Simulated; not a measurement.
# YSb (Fm-3m): cell relaxations under several functionals

Aim: cell relaxations under several functionals, for YSb (Fm-3m), run from a script.

The COD entry's cell or inner coordinates are ideal or old and differ from later refinements, so a difference from it is no clean test against experiment.

Program: the Python package of the program. The levels of theory stand in the script. These are calculated values, not measurements.

## 1. Starting point

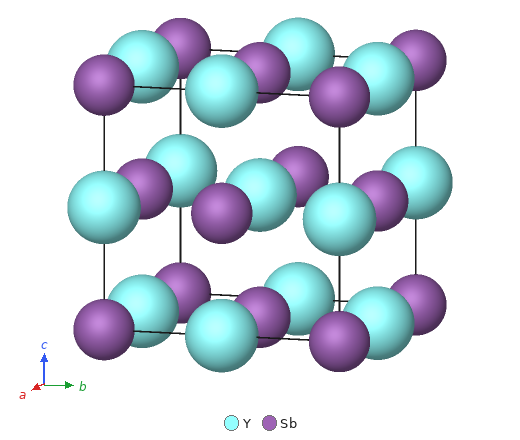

The starting structure, viewed slightly off an axis; yttrium teal, antimony purple. The cell is the conventional one. Atoms on cell faces are repeated.

ysb.cif, read by the script:

```cif
data_YSb
_cell_length_a 4.376991
_cell_length_b 4.376991
_cell_length_c 4.376991
_cell_angle_alpha 60.00000
_cell_angle_beta 60.00000
_cell_angle_gamma 60.00000
_symmetry_space_group_name_H-M 'P 1'
_symmetry_Int_Tables_number 1
loop_
_symmetry_equiv_pos_as_xyz
'x, y, z'
loop_
_atom_site_label
_atom_site_type_symbol
_atom_site_fract_x
_atom_site_fract_y
_atom_site_fract_z
Y1 Y    0.500000    0.500000    0.500000
Sb2 Sb    0.000000    0.000000    0.000000
```

## 2. The script

The input, lattice_ysb.py:

```python
import dft
from ase.io import read
import numpy as np

def edges_and_angles(cell):
    cell = np.asarray(cell)
    a, b, c = np.linalg.norm(cell, axis=1)
    cosines = cell[1] @ cell[2] / (b * c), cell[0] @ cell[2] / (a * c), cell[0] @ cell[1] / (a * b)
    return (a, b, c, *np.degrees(np.arccos(cosines)))

atoms = read("ysb.cif")
xtal = dft.Crystal.from_ase(atoms)

setup = xtal.calculation()
setup = setup.kpoints(9, center="gamma").occupations("Fermi-Dirac", width=0.15)
setup = setup.relax(cell=True, force_tolerance=0.1)

levels = [("blyp", "d3bj"), ("r2scan", "d4"), ("pbesol", "none")]
print("level            a       b       c    alpha   beta  gamma  V/atom  steps")
for name, dispersion in levels:
    seen = []
    run = setup.functional(name, dispersion=dispersion).session().plan()
    out = run.execute(on_event=lambda e: seen.append(e) if e["event"] == "relax_step" else None)
    cell = out.lattice.cell_ang
    label = name if dispersion == "none" else f"{name}+{dispersion}"
    print("{:13s} {:7.4f} {:7.4f} {:7.4f} {:6.2f} {:6.2f} {:6.2f}".format(label, *edges_and_angles(cell)), f"{abs(np.linalg.det(cell)) / len(out.lattice.sites):7.3f} {len(seen):5d}")
```

## 3. Launch

The run is started by

```bash
$ python lattice_ysb.py
```

Standard output:

```text
level            a       b       c    alpha   beta  gamma  V/atom  steps
DeckWarning: basis.ecutwfc = 420 eV, auto-derived from the records' recommended cutoffs: set by Y (normal level)
blyp+d3bj      4.3236  4.3236  4.3236  60.00  60.00  60.00  28.575     5
DeckWarning: basis.ecutwfc = 500 eV, auto-derived from the records' recommended cutoffs: set by Y (their level for a meta-GGA)
r2scan+d4      4.3747  4.3747  4.3747  60.00  60.00  60.00  29.601     3
pbesol         4.3251  4.3251  4.3251  60.00  60.00  60.00  28.605     5
```

(Warnings from the package without file and line.)

Wall time 43 s (1 thread of Arm Neoverse V1, shared host); peak memory 0.66 GiB.

## 4. The runs side by side

One row for each of the 3 runs:

```
run  functional  dispersion  energy (eV/atom)  final volume (Å³/atom)  pressure (GPa)  SCF cycles in all  CPU time (s)
  1        blyp        d3bj        -5183.4642                   28.58            0.00                 29           9.6
  2      r2scan          d4        -5180.9652                   29.60            0.05                 17            18
  3      pbesol        none        -5102.7955                   28.61            0.00                 27           9.5
```

Energies are free energies F = E - TS of the smeared occupations. Totals under unlike functionals or potentials can't be compared directly.

## 5. The relaxation of run 1, step by step

The steps of the relaxation:

| step | energy from step 1 (eV/cell) | largest force component (eV/Å) | pressure (GPa) | volume (Å³) |
| --- | --- | --- | --- | --- |
| 1 | 0.0000 | 0.0000 | -2.27 | 59.29 |
| 2 | -0.0061 | 0.0000 | 2.03 | 55.52 |
| 3 | -0.0159 | 0.0000 | -0.11 | 57.24 |
| 4 | -0.0159 | 0.0000 | 0.00 | 57.15 |
| 5 | -0.0157 | 0.0000 | 0.00 | 57.15 |

Step 1 is the start. Step 5 repeats the geometry before it on a plane-wave basis chosen anew for that cell, so its energy need not be comparable with the rows above.

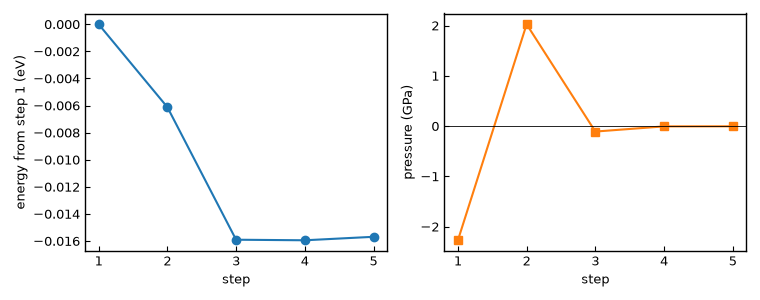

Energy and pressure along the relaxation.

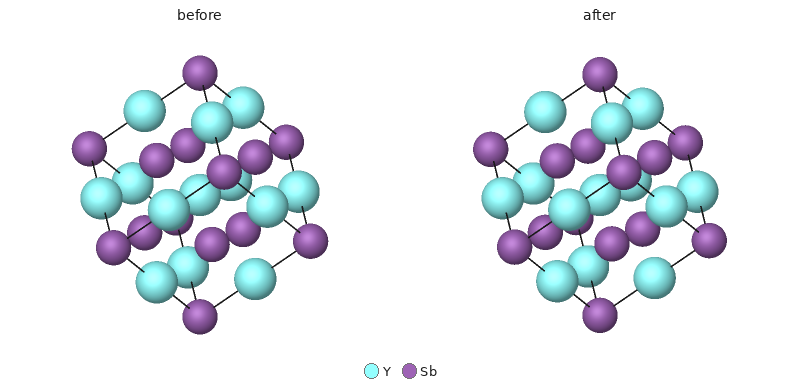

Before and after, at one scale. The change is too small to see at this scale.

Lengths and angles in the start's conventional setting:

|  | before | after | change |
| --- | --- | --- | --- |
| a (Å) | 6.190 | 6.114 | -1.2 % |
| b (Å) | 6.190 | 6.114 | -1.2 % |
| c (Å) | 6.190 | 6.114 | -1.2 % |
| volume (Å³/atom) | 29.65 | 28.58 | -3.6 % |
| shortest distance (Å) | 3.095 | 3.057 | -1.2 % |
| space group (0.01 Å) | Fm-3m | Fm-3m | same |

Forces and stress were held to the start's 48 operations: a distortion of lower symmetry was not tested.

## 6. Path of the relaxation of run 3

Step by step:

| step | E - E(step 1) (eV/cell) | largest force component (eV/Å) | pressure (GPa) | volume (Å³) |
| --- | --- | --- | --- | --- |
| 1 | 0.0000 | 0.0000 | -2.18 | 59.29 |
| 2 | -0.0062 | 0.0000 | 1.89 | 55.66 |
| 3 | -0.0149 | 0.0000 | -0.10 | 57.29 |
| 4 | -0.0149 | 0.0000 | 0.00 | 57.21 |
| 5 | -0.0147 | 0.0000 | 0.00 | 57.21 |

Step 1 is the start. Step 5 repeats the geometry before it on a plane-wave basis chosen anew for that cell, so its energy need not be comparable with the rows above.

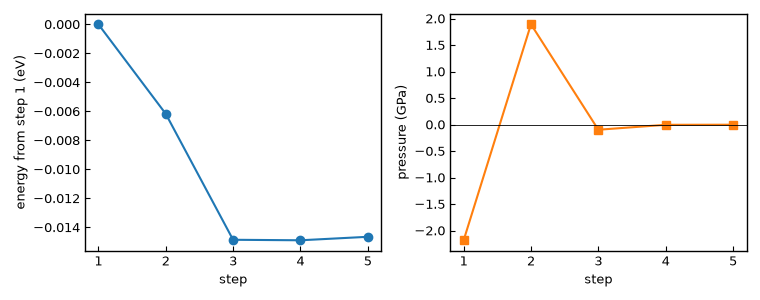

Energy and pressure along the relaxation.

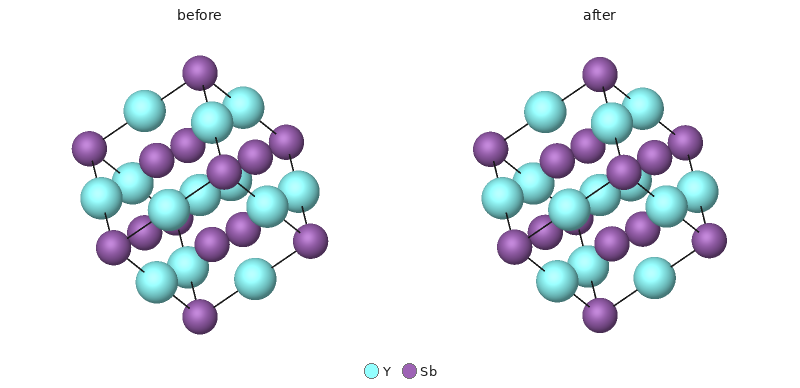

Before and after, at one scale. The change is too small to see at this scale.

Lengths and angles in the start's conventional setting:

|  | before | after | change |
| --- | --- | --- | --- |
| a (Å) | 6.190 | 6.117 | -1.2 % |
| b (Å) | 6.190 | 6.117 | -1.2 % |
| c (Å) | 6.190 | 6.117 | -1.2 % |
| volume (Å³/atom) | 29.65 | 28.61 | -3.5 % |
| shortest distance (Å) | 3.095 | 3.058 | -1.2 % |
| space group (0.01 Å) | Fm-3m | Fm-3m | same |

The run keeps the 48 symmetry operations of the start, so it could not have lowered the symmetry.

## 7. Outcome

| quantity | value |
| --- | --- |
| runs compared | 3 |
| relaxed volume | 28.58 (blyp d3bj) to 29.60 Å³/atom (r2scan d4) |

**Reading.** From smallest to largest: BLYP+D3BJ (28.58 Å³ an atom, -3.6 % against the start), PBEsol (28.61 Å³ an atom, -3.5 % against the start) and r2SCAN+D4 (29.60 Å³ an atom, -0.2 % against the start). The spread is 3.6 % in volume. In run 1, over 3 moves the cell shrank by 3.6 % in volume, and the space group stayed Fm-3m. In run 3, over 3 moves the cell shrank by 3.5 % in volume, and the space group stayed Fm-3m. No spin polarisation was allowed. Forces vanish by symmetry, so the ions can't move, and the end may be a saddle. BLYP and dispersion corrections can be off by several per cent in the lattices of metals, and by several GPa in the pressure at a fixed cell. Edges and angles that the script prints are those of the cell as typed, here a primitive one. Of the deposited cell: the entry's cell lengths or inner coordinates differ somewhat from later room-temperature determinations.
